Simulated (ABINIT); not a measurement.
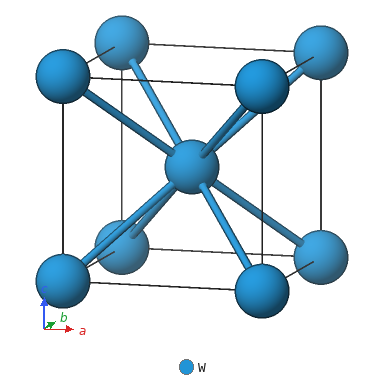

System: W, space group Im-3m (No. 229). The picture shows the conventional cell.

Starting cell:
```
W
1.0
    -1.58234    1.58234    1.58234
     1.58234   -1.58234    1.58234
     1.58234    1.58234   -1.58234
W
1
Direct
  0.00000 0.00000 0.00000
```

How it was computed, with ABINIT 10.8.3: plane-wave DFT, no spin polarisation; energies at scaled volumes of the given cell, shape and fractions fixed, counted from the fit's minimum, third-order Birch-Murnaghan fit. Level: PBE.

k mesh 12×12×12; occupations Fermi–Dirac; smearing width 0.05 eV; potentials SPMS NC PBE v1.0; wave cutoff 489.8 eV.

What does the calculation give for the energy and pressure against volume? The volume takes the values 14.90, 15.21, 15.53, 15.85, 16.16, 16.48, 16.80 Å³/atom.

A third-order Birch–Murnaghan fit gives V0 = 16.15 Å³/atom, B0 = 301 GPa and B′ = 3.8. The energy is 104 meV/atom at volume 14.90 Å³/atom and 23 meV/atom at 16.80 Å³/atom; the lowest computed point is at volume 16.16 Å³/atom (0 meV/atom), in a single well. The pressure falls from 28.32 GPa at volume 14.90 Å³/atom to −10.97 GPa at 16.80 Å³/atom, and changes sign near 16.15 Å³/atom.

| volume (Å³/atom) | energy (meV/atom) | pressure (GPa) |
| --- | --- | --- |
| 14.90 | 104 | 28.32 |
| 15.21 | 56 | 20.13 |
| 15.53 | 24 | 12.68 |
| 15.85 | 6 | 5.91 |
| 16.16 | 0 | −0.26 |
| 16.48 | 6 | −5.87 |
| 16.80 | 23 | −10.97 |

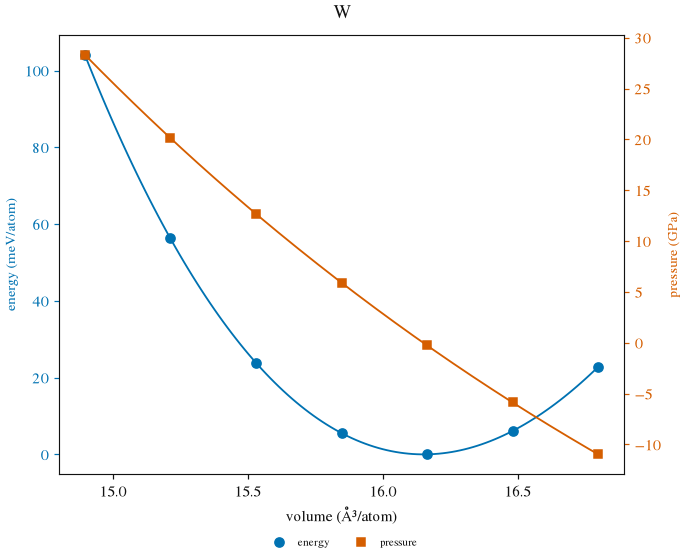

Note: pressures at fixed basis lie under the slope of the energies.

The PBE equation of state behind this took 41 s on one thread of Arm Neoverse V1. Launch command: `abinit run.abi > log 2>&1`. The host was shared with other jobs.
